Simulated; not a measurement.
# YbP (Fm-3m): electron–phonon coupling and resistivity, part 2 of 3

Question: is the lattice of YbP (Fm-3m) stable, and if so, what are its coupling constant and resistivity?

DFT PBEsol, scalar-relativistic, plane waves, PAW.

So far. Step 2 (Relaxing cell and atoms): The largest force is now zero by symmetry and the largest stress component 0.029 GPa, small enough for phonons. The relaxed cell has a = 5.516 Å (conventional setting).

### 3. Lattice stability: q 2×2×2, k 6×6×6

Before any scattering is computed, the phonons show whether the structure is a minimum.

File input.yaml:

```yaml
crystal:
  lattice:
    - [0.0, 2.7580056337, 2.7580056337]
    - [2.7580056337, 0.0, 2.7580056337]
    - [2.7580056337, 2.7580056337, 0.0]
  atoms:
    - { symbol: Yb, position: [0.5, 0.5, 0.5] }
    - { symbol: P, position: [0.0, 0.0, 0.0] }
kpoints:
  mp_grid: { grid: [6, 6, 6] }
hamiltonian:
  xc: pbesol
scf:
  occupations: { method: methfessel_paxton, width: 0.2 }
output:
  eigenvalues: true
phonons:
  method: dfpt
  qmesh: [2, 2, 2]
  temperatures: { t_max: 1000, t_step: 50 }
  qpath:
    path:
      - [[0.0, 0.0, 0.0], [0.5, 0.0, 0.5], [0.625, 0.25, 0.625]]
      - [[0.375, 0.375, 0.75], [0.0, 0.0, 0.0], [0.5, 0.5, 0.5], [0.5, 0.25, 0.75], [0.5, 0.0, 0.5]]
    npoints: 10
```

On the command line:

```
$ dft run input.yaml --threads 4 --pin off --max-ram 10240MiB --backend cpu --events-out ev --progress --plain --runs-dir out
```

Numbers of over 12 decimals in the logs are rounded to 6 here.

The log of the run:

```text
[...]
Crystal: 2 atoms, lattice volume = 41.958 Å³
Basis set: ecut = 420 eV, 869 PW (Γ), exchange–correlation on 54×54×54 points (8 copies of the dense FFT grid, shifted against one another)
Bands: 19, of which v1, the nominal top of the filled ones, is band 15 counted from 1 (14 counted from 0)
Symmetry: 48 space group operations
k-points: 16 of 216
[...]
SCF iter   1: F=—  HF=-14420.434821 eV  |F-HF|=—  |Δ(HF+E_count)|=         —  Δρ=1.74e-1  dr2=1.25e1  ethr=3.10e-3  ⟨swp⟩=5.6  Hψ=1451  notcnv=0
[...]
SCF iter  14: F=-14419.028592 eV  HF=-14419.028592 eV  |F-HF|=3.64e-12  |Δ(HF+E_count)|=    0.00e0  S|Δr|=    0.00e0  Δρ=3.22e-8  dr2=3.35e-13  ethr=1.00e-12  ⟨swp⟩=6.2  Hψ=1442  notcnv=0
SCF 1 converged in 14 iterations: F = -14419.028592 eV  dr2 = 3.35e-13
[...]
phonons: the bands overlap, so this run is a metal and interpolates without the dipole-dipole term. If the crystal is really an insulator or semiconductor, its LO-TO splitting is missing
NSCF: frozen V_eff on 16 k-points
WARN: eigensolver did not converge in 2 slots of this pass, the one above among them; of largest residual over every band (k=2): 1 band(s) unlocked (lowest unlocked band 18, counted from 0; max residual 2.18e-3 eV among the unlocked bands, 2.18e-3 eV over every band); of lowest unlocked band (k=2): band 18
[...]
DFPT response loops at q = (0, 0, 0) (fractional): preconditioner auto → Kerker (q_TF=auto, 2.565 Å⁻¹) (partly filled bands, converged f_vac=0.000); β = 1.00, the filter's whole step (`scf.mixing.beta` (0.50) is not read by the response loops under this deck's `scf.mixing.preconditioner`; to damp them name `kerker` or `kerker_dos`, under which they read `scf.mixing.beta`, and type it under 1.00, their step now; both keys bind the ground state too); Broyden in place of MSR1
[...]
SCF converged after 14 iterations
Stability not checked: this state was not tested for a lower state beside it, because cold or Methfessel-Paxton smearing, or corrected tetrahedra, fill the levels in a way that the test cannot read (fill_not_monotonic; see scf.lower_state_search)
Free energy (F): -14419.028592 eV
[...]
Internal energy: -14419.130504 eV  (E = F + TS)
E sigma→0 (E₀):  -14419.054070 eV
Entropy (-TS):   0.101912 eV (50.956 meV/atom)
Fermi energy:    11.585674 eV
[...]
--- Band table (eV; the first three rows and the last of 16) ---
  k-point 0: bands = [... 11 lower, 11.3689, 13.1198, 13.1198, 13.1198, 14.3271, 14.3271, 14.3271, 15.2996]
  k-point 1: bands = [... 11 lower, 11.3697, 11.7490, 12.1215, 12.1215, 14.8359, 14.9539, 14.9539, 16.8656]
  k-point 2: bands = [... 11 lower, 11.3713, 11.4002, 11.4054, 11.4054, 15.4758, 16.4098, 16.4098, 19.4447]
  k-point 15: bands = [... 11 lower, 11.3038, 11.3262, 11.4081, 11.5193, 14.3862, 16.4994, 17.4725, 18.6179]
--- Phonons (Γ-DFPT): 2 representative perturbations + reference (Σ response iterations 6) ---
  ASR residual: 3.131e-5 → 0.000e0 eV/Å²; symmetrization residual: 1.091e-6 eV/Å²
  ASR residual per site (eV/Å²): 3.13e-5 4.17e-6
  Γ frequencies (cm⁻¹): 0.00 0.00 0.00 253.29 253.29 253.29
--- Phonons (arbitrary-q DFPT): 3 irreducible q on the 2×2×2 mesh ---
  q = [0.0000, 0.0000, 0.0000] (star 1, of the zone-centre solve; hermiticity 3.52e-7, symmetrization 4.60e-12): -0.00 0.00 0.00 253.29 253.29 253.29
  q = [0.0000, 0.0000, -0.5000] (star 4, 2 solved perturbations on 68 of 216 k-point pairs; hermiticity 1.60e-13, symmetrization 4.37e-12): 105.93 105.93 133.19 232.97 232.97 251.24
  q = [0.0000, -0.5000, -0.5000] (star 3, 4 solved perturbations in 152 linear systems a pass and spin channel, the states on 46 of 216 k-point pairs; hermiticity 8.05e-7, symmetrization 4.87e-13): 77.05 77.05 106.64 256.88 256.88 270.99
  sum rule: each row above includes the acoustic sum rule's correction from the zone centre's row sums; it moved no ω² by more than (0.22 cm⁻¹)²
  mesh force constants: q→R imaginary residual 3.74e-17; ASR residual 3.131e-5 → 0.000e0 eV/Å²; symmetrization residual 1.776e-15 eV/Å²
  interpolated dispersion: 62 rows × 6 modes
  density of states and harmonic sums: on the 20×20×20 q-mesh, interpolated from the force constants of a 2×2×2 supercell (no non-analytic term)
  largest difference from the sums on the solved wave vectors: F 8.58e-2 eV, S 1.18e-4 and C_V 3.23e-5 eV/K
  zero-point energy: 0.064101 eV/cell   skipped modes (ω ≤ 0): 3   left out of the sums: 6.25e-5 of the cell's modes: C_V's classical limit lies that fraction below 3 k_B per atom; for a crystal, a wire or a layer, F and S can be off by more, and a phonons.interpolated_qmesh denser along its periods is the remedy for the sampling
```

The job ended after 11 s (4 threads of Arm Neoverse V1, shared host; peak memory 0.49 GiB; 40 s of CPU time).

Numbers from this step:

```yaml
zero_point_energy: 0.06410 eV/cell
share_of_imaginary_modes_in_the_plain_interpolation_between_solved_wavevectors: 0
highest_frequency_solved_or_plainly_interpolated: 271 cm⁻¹
debye_temperature_second_moment: 352 K
```

Solved on the 2×2×2 mesh alone; all other wavevectors are interpolated. The phonon branches at the labelled points (cm⁻¹):

| point | branch 1 | branch 2 | branch 3 | branch 4 | branch 5 | branch 6 |
| --- | --- | --- | --- | --- | --- | --- |
| Γ | 0 | 0 | 0 | 253 | 253 | 253 |
| X | 77 | 77 | 107 | 257 | 257 | 271 |
| U | 93 | 100 | 104 | 248 | 253 | 265 |
| jump to K | 93 | 100 | 104 | 248 | 253 | 265 |
| Γ | 0 | 0 | 0 | 253 | 253 | 253 |
| L | 106 | 106 | 133 | 233 | 233 | 251 |
| W | 94 | 94 | 113 | 241 | 262 | 262 |
| X | 77 | 77 | 107 | 257 | 257 | 271 |

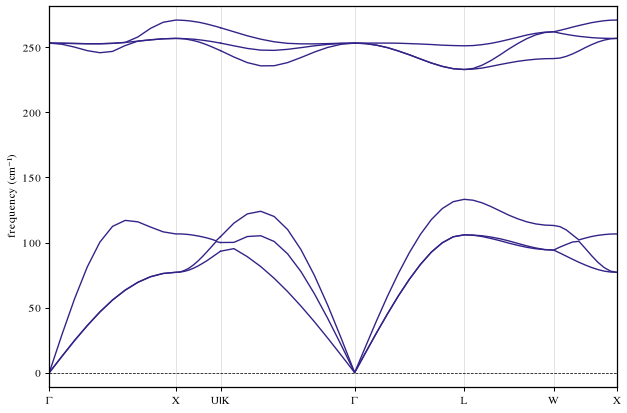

Phonon branches along the path.

Lowest modes at the softest wavevector of the mesh. The modes at q = (0.500, 0.000, 0.500) (shares of kinetic energy by element, %):

| mode | frequency (cm⁻¹) | Yb % | P % |
| --- | --- | --- | --- |
| 1 | 77.1 | 89 | 11 |
| 2 | 77.1 | 89 | 11 |
| 3 | 106.6 | 93 | 7 |
| 4 | 256.9 | 11 | 89 |
| 5 | 256.9 | 11 | 89 |
| 6 | 271.0 | 7 | 93 |

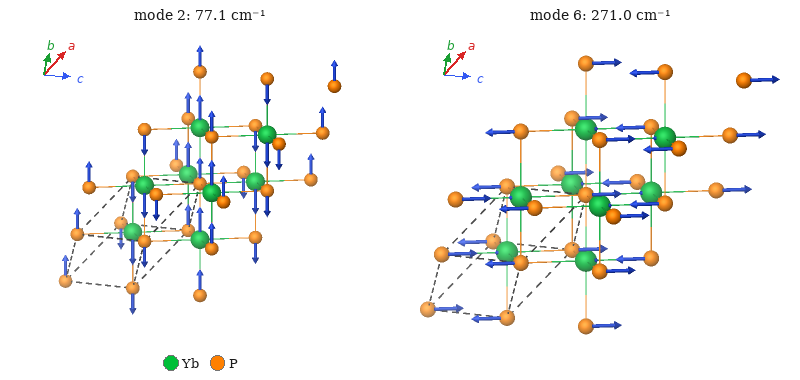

Displacement patterns of modes 2 and 6 at q = (0.500, 0.000, 0.500); arrows are exaggerated. Bonds to atoms that aren't drawn are left out. 2×2×2 cells are drawn. The axes are those of the cell as run, not the conventional ones. Some periodic images of atoms are drawn too.

Among the solved wavevectors the lowest mode, translations apart, is 77.1 cm⁻¹, so these are real on this k mesh.

### 4. Coupling and resistivity: q 2×2×2, k 6×6×6, scattering 8×8×8

The cheapest meshes give a first estimate and the cost of a run.

Edit input.yaml of step 3 so:

```diff
@@ -25 +25,6 @@
     npoints: 10
+  electrical_resistivity:
+    mesh: [8, 8, 8]
+    temperatures: [20.0, 50.0, 77.0, 100.0, 150.0, 200.0, 300.0, 400.0, 600.0, 800.0]
+  superconductivity: { mesh: [8, 8, 8], eliashberg_equations: false }
+  electron_occupations: "off"
```

The log of the run:

```text
[...]
Crystal: 2 atoms, lattice volume = 41.958 Å³
Basis set: ecut = 420 eV, 869 PW (Γ), exchange–correlation on 54×54×54 points (8 copies of the dense FFT grid, shifted against one another)
Bands: 19, of which v1, the nominal top of the filled ones, is band 15 counted from 1 (14 counted from 0)
Symmetry: 48 space group operations
k-points: 16 of 216
[...]
SCF iter   1: F=—  HF=-14420.434821 eV  |F-HF|=—  |Δ(HF+E_count)|=         —  Δρ=1.74e-1  dr2=1.25e1  ethr=3.10e-3  ⟨swp⟩=5.6  Hψ=1451  notcnv=0
[...]
SCF iter  14: F=-14419.028592 eV  HF=-14419.028592 eV  |F-HF|=3.64e-12  |Δ(HF+E_count)|=    0.00e0  S|Δr|=    0.00e0  Δρ=3.22e-8  dr2=3.35e-13  ethr=1.00e-12  ⟨swp⟩=6.2  Hψ=1442  notcnv=0
SCF 1 converged in 14 iterations: F = -14419.028592 eV  dr2 = 3.35e-13
[...]
SCF iter   1: F=—  HF=-14420.434821 eV  |F-HF|=—  |Δ(HF+E_count)|=         —  Δρ=1.74e-1  dr2=1.25e1  ethr=3.10e-3  ⟨swp⟩=5.6  Hψ=1451  notcnv=0
[...]
SCF iter  14: F=-14419.028592 eV  HF=-14419.028592 eV  |F-HF|=1.09e-11  |Δ(HF+E_count)|=  7.28e-12  S|Δr|=    0.00e0  Δρ=3.22e-8  dr2=3.33e-13  ethr=1.00e-12  ⟨swp⟩=3.2  Hψ=761  notcnv=0
SCF 2 converged in 14 iterations: F = -14419.028592 eV  dr2 = 3.33e-13
[...]
SCF converged after 14 iterations
[...]
Free energy (F): -14419.028592 eV
[...]
Internal energy: -14419.130504 eV  (E = F + TS)
E sigma→0 (E₀):  -14419.054070 eV
Entropy (-TS):   0.101912 eV (50.956 meV/atom)
Fermi energy:    11.585674 eV
[...]
--- Band table (eV; the first three rows and the last of 16) ---
  k-point 0: bands = [... 11 lower, 11.3689, 13.1198, 13.1198, 13.1198, 14.3271, 14.3271, 14.3271, 15.2996]
  k-point 1: bands = [... 11 lower, 11.3697, 11.7490, 12.1215, 12.1215, 14.8359, 14.9539, 14.9539, 16.8656]
  k-point 2: bands = [... 11 lower, 11.3713, 11.4002, 11.4054, 11.4054, 15.4758, 16.4098, 16.4098, 19.4447]
  k-point 15: bands = [... 11 lower, 11.3038, 11.3262, 11.4081, 11.5193, 14.3862, 16.4994, 17.4725, 18.6179]
[...]
ASR residual: 2.584e-5 → 0.000e0 eV/Å²; symmetrization residual: 1.371e-7 eV/Å²
  ASR residual per site (eV/Å²): 2.58e-5 4.25e-6
  Γ frequencies (cm⁻¹): 0.00 0.00 0.00 253.29 253.29 253.29
--- Phonons (arbitrary-q DFPT): 3 irreducible q on the 2×2×2 mesh ---
[...]
interpolated dispersion: 62 rows × 6 modes
[...]
--- Electrical resistivity: potentials and phonons of a 2×2×2 supercell ---
  scattering by harmonic phonons alone, with no dipole-dipole term; scattering by other electrons, impurities, surfaces and spin disorder is left out, and so is spin–orbit coupling
  the resistivity is that of a variational response, whose dependence on the energy is improved iteratively
  at the Fermi level of each mesh (of a tensor a third of its trace):
           mesh   spin    states/(eV spin)  plasma energy (eV)         λ      λ_tr    ħω_log (meV)
          8×8×8                     1.6126              3.7609    0.1093    0.1425          19.770
          4×4×4                     1.3653              2.8046    0.1101    0.1498          21.244
  resistivity on the deck's mesh, µΩ·cm:
     T (K)       trace/3  mesh converged            xx            yy            zz    lowest order   relaxation time
     20.00     1.3723e-2              no     1.3723e-2     1.3723e-2     1.3723e-2       2.3877e-2         2.0578e-2
     50.00     3.4923e-1              no     3.4923e-1     3.4923e-1     3.4923e-1       4.7219e-1         3.8792e-1
     77.00      1.0283e0              no      1.0283e0      1.0283e0      1.0283e0        1.3209e0          1.0654e0
    100.00      1.8270e0              no      1.8270e0      1.8270e0      1.8270e0        2.2729e0          1.8480e0
    150.00      3.8473e0              no      3.8473e0      3.8473e0      3.8473e0        4.5755e0          3.8166e0
    200.00      5.9007e0              no      5.9007e0      5.9007e0      5.9007e0        6.9018e0          5.8200e0
    300.00      9.8722e0              no      9.8722e0      9.8722e0      9.8722e0        1.1453e1          9.7058e0
    400.00      1.3786e1              no      1.3786e1      1.3786e1      1.3786e1        1.5965e1          1.3538e1
    600.00      2.1831e1              no      2.1831e1      2.1831e1      2.1831e1        2.5210e1          2.1398e1
    800.00      3.0443e1              no      3.0443e1      3.0443e1      3.0443e1        3.5064e1          2.9781e1
  mean free path at 20 K (of a tensor a third of its trace): 8381 nm by what each carries, 7325 by the Fermi surface alone
  Hall coefficient in a weak field at 20 K (a third of the trace): 2.290e-10 m³/C (how far it moves between the two finest meshes is not known); by each state's relaxation time: 2.508e-10 m³/C; by a constant relaxation time: 2.127e-10 m³/C
[...]
the resistivity times a path that all electrons share, by the Fermi surface of the deck's mesh alone (a third of the trace): 1.005e-15 Ω·m²
  not converged in the mesh (λ_tr; the resistivity at 20 K by 32.77 %; the resistivity at 50 K by 52.76 %; the resistivity at 77 K by 57.91 %; the resistivity at 100 K by 61.79 %; the resistivity at 150 K by 66.07 %; the resistivity at 200 K by 67.13 %; the resistivity at 300 K by 66.49 %; the resistivity at 400 K by 65.00 %; the resistivity at 600 K by 62.85 %; the resistivity at 800 K by 63.49 %): between neighbour [...]
  vibrations of 8 cells: unjudged by the run; compare a larger repeat
  the changes of the potential over all sites missed a rigid shift's by 0.00 % (the site terms' by 0.00 %)
  between the force constants' wavevectors the phonons are obtained by Fourier interpolation alone: phonons.electron_occupations is off
--- Superconductivity: potentials and phonons of a 2×2×2 supercell ---
  pairing by harmonic phonons, in the closed forms alone; spin fluctuations are left out, and so is spin–orbit coupling
           mesh         λ    ħω_log (meV)  μ* declared at (meV)
          8×8×8    0.1093          19.770               24.603
          4×4×4    0.1101          21.244               25.449
  λ by the species' shares of the modes' patterns: Yb 0.0468, P 0.0625
  transition temperature on the deck's mesh (K), isotropic and anisotropic, restricted to the Fermi surface (FSR) and over the full bandwidth (FBW), and the last with the density of states resolved in a narrower window:
        μ*   McMillan   Allen–Dynes      iso. FSR      iso. FBW    aniso. FSR    aniso. FBW  narrow window
      0.08      0.000         0.000             -             -             -             -              -
      0.10      0.000         0.000             -             -             -             -              -
      0.12          -             -             -             -             -             -              -
      0.13          -             -             -             -             -             -              -
      0.14          -             -             -             -             -             -              -
      0.16          -             -             -             -             -             -              -
      0.20          -             -             -             -             -             -              -
  not judged without the Eliashberg equations: between neighbouring meshes, the two finest first, λ moves by 0.75 %
  vibrations of 8 cells: unjudged by the run; compare a larger repeat
[...]
```

Wall time 48 s (4 threads); peak memory 0.7 GiB.

Numbers from this step:

- resistivity at 300 K: 9.872 μΩ cm
- coupling constant λ: 0.1093
- density of states at the Fermi level: 1.613 states/eV a spin and cell
- log mean phonon energy ħω_log: 19.77 meV
- transport coupling constant λ_tr: 0.1425, 0.1425, 0.1425 (xx, yy, zz)
- Drude plasma energy: 3.761, 3.761, 3.761 eV (xx, yy, zz)
- resistivity times mean free path: 10.05, 10.05, 10.05 × 10⁻¹⁶ Ω m² (xx, yy, zz)
- second-moment phonon energy ħω₂: 24.60 meV
- coupling λ by branch: 0.0175, 0.0147, 0.0142, 0.0258, 0.0203, 0.0168 (branches by rank of frequency)

Some points of the scattering mesh along the symmetry lines, up to three branches each (those of largest λ), at most 39 rows; the frequencies are those of the scattering step, which can differ from the solved and plainly interpolated ones; single rows converge slowly. Mode couplings:

| q1 | q2 | q3 | branch | ħω (meV) | λ_q | half width (meV) |
| --- | --- | --- | --- | --- | --- | --- |
| 0.25 | 0 | 0.25 | 1 | 6.92 | 0.0309 | 0.00748 |
| 0.25 | 0 | 0.25 | 2 | 6.92 | 0.0309 | 0.00748 |
| 0.25 | 0 | 0.25 | 4 | 30.62 | 0.0492 | 0.234 |
| 0.5 | 0 | 0.5 | 1 | 9.55 | 0.0329 | 0.0152 |
| 0.5 | 0 | 0.5 | 2 | 9.55 | 0.0329 | 0.0152 |
| 0.5 | 0 | 0.5 | 4 | 31.85 | 0.0204 | 0.105 |
| 0.375 | 0.375 | 0.75 | 2 | 12.4 | 0.0201 | 0.0156 |
| 0.375 | 0.375 | 0.75 | 3 | 12.96 | 0.0296 | 0.0252 |
| 0.375 | 0.375 | 0.75 | 5 | 31.4 | 0.0282 | 0.141 |
| 0.125 | 0.125 | 0.25 | 1 | 5.35 | 0.0424 | 0.00615 |
| 0.125 | 0.125 | 0.25 | 4 | 30.37 | 0.0276 | 0.129 |
| 0.125 | 0.125 | 0.25 | 5 | 31.09 | 0.0344 | 0.168 |
| 0.25 | 0.25 | 0.25 | 4 | 30.29 | 0.0201 | 0.0935 |
| 0.25 | 0.25 | 0.25 | 5 | 30.29 | 0.0201 | 0.0935 |
| 0.25 | 0.25 | 0.25 | 6 | 31.36 | 0.0264 | 0.132 |
| 0.5 | 0.5 | 0.5 | 4 | 28.88 | 0.0144 | 0.0607 |
| 0.5 | 0.5 | 0.5 | 5 | 28.88 | 0.0144 | 0.0607 |
| 0.5 | 0.5 | 0.5 | 6 | 31.15 | 0.029 | 0.142 |
| 0.5 | 0.25 | 0.75 | 1 | 11.69 | 0.0253 | 0.0175 |
| 0.5 | 0.25 | 0.75 | 3 | 14.02 | 0.0305 | 0.0304 |
| 0.5 | 0.25 | 0.75 | 4 | 29.93 | 0.0467 | 0.212 |
| 0.5 | 0 | 0.5 | 1 | 9.55 | 0.0329 | 0.0152 |
| 0.5 | 0 | 0.5 | 2 | 9.55 | 0.0329 | 0.0152 |
| 0.5 | 0 | 0.5 | 4 | 31.85 | 0.0204 | 0.105 |

Some states were left unconverged by the eigensolver. By its own test the run is not converged in the mesh. λ = 0.109 and 9.87 μΩ cm at 300 K. The run's own test puts 66 % between its two finest meshes on the component of the resistivity at 300 K that moves most, so it is not converged.

### 5. Electron–phonon run: q 2×2×2, k 8×8×8, scattering 12×12×12

The next rung changes the k mesh of the density and its response; the scattering mesh, which samples the Fermi surface.

Edit input.yaml of step 4 so:

```diff
@@ -9,3 +9,3 @@
 kpoints:
-  mp_grid: { grid: [6, 6, 6] }
+  mp_grid: { grid: [8, 8, 8] }
 hamiltonian:
@@ -26,5 +26,4 @@
   electrical_resistivity:
-    mesh: [8, 8, 8]
+    mesh: [12, 12, 12]
     temperatures: [20.0, 50.0, 77.0, 100.0, 150.0, 200.0, 300.0, 400.0, 600.0, 800.0]
-  superconductivity: { mesh: [8, 8, 8], eliashberg_equations: false }
-  electron_occupations: "off"
+  superconductivity: { mesh: [12, 12, 12] }
```

The log of the run:

```text
[...]
Crystal: 2 atoms, lattice volume = 41.958 Å³
Basis set: ecut = 420 eV, 869 PW (Γ), exchange–correlation on 54×54×54 points (8 copies of the dense FFT grid, shifted against one another)
Bands: 19, of which v1, the nominal top of the filled ones, is band 15 counted from 1 (14 counted from 0)
Symmetry: 48 space group operations
k-points: 29 of 512
[...]
not converged in the mesh (λ): between neighbouring meshes, the two finest first, λ moves by 19.89 % and 2.28 % and the anisotropic transition temperature over the full bandwidth at μ* = 0.13 by nothing (neither mesh has one) and nothing (neither mesh has one); converged means that the two finest part by at most 2.00 % and 5.00 %
  vibrations of 8 cells: unjudged by the run; compare a larger repeat
[...]
[key lines of the parts left out:]
SCF converged after 13 iterations
Free energy (F): -14419.019538 eV
Fermi energy:    11.559682 eV
```

Wall time 99 s (4 threads); peak memory 1.8 GiB; 6.1 min of CPU time.

This step gave:

* zero point energy: 0.06370 eV/cell
* highest frequency, solved or plainly interpolated: 268.8 cm⁻¹
* Debye temperature (second moment): 350 K
* resistivity at 300 K: 9.647 μΩ cm
* coupling constant λ: 0.1447
* density of states at the Fermi level: 1.61 states/eV a spin and cell
* log mean phonon energy ħω_log: 20.28 meV
* transport coupling constant λ_tr: 0.1713, 0.1713, 0.1713 (xx, yy, zz)
* Drude plasma energy: 4.22, 4.22, 4.22 eV (xx, yy, zz)
* resistivity times mean free path: 8.605, 8.605, 8.605 × 10⁻¹⁶ Ω m² (xx, yy, zz)
* second-moment phonon energy ħω₂: 24.98 meV
* coupling λ by branch: 0.0216, 0.0184, 0.0165, 0.038, 0.0281, 0.0221 (branches by rank of frequency)

Some states were left unconverged by the eigensolver. By its own test the run is not converged in the mesh. λ = 0.145 and 9.65 μΩ cm at 300 K, against 0.109 and 9.87 in the run with q 2×2×2, k 6×6×6, scattering 8×8×8 (+32.4 % and -2.3 %). N(E_F) moves by -0.2 % and the coupling-weighted phonon energy by +1.5 %; λ goes as N/ω², which would give -3.2 % if the matrix elements stayed. The run's own test puts 18 % between its two finest meshes on the component of the resistivity at 300 K that moves most, more than that change. By the run's own test λ moves by 20 % between its two finest scattering meshes.

(Continued in part 3 of 3.)

[Logs are printed without paths, hosts, clocks, repeated set-up lines and the standing remarks that a program may print on its own settings, such as how far it seeks lower states.]

[Hosts, paths, dates, database ids (printed as entryN), source tags and the programs' standing remarks are cut or masked in the printed files.]
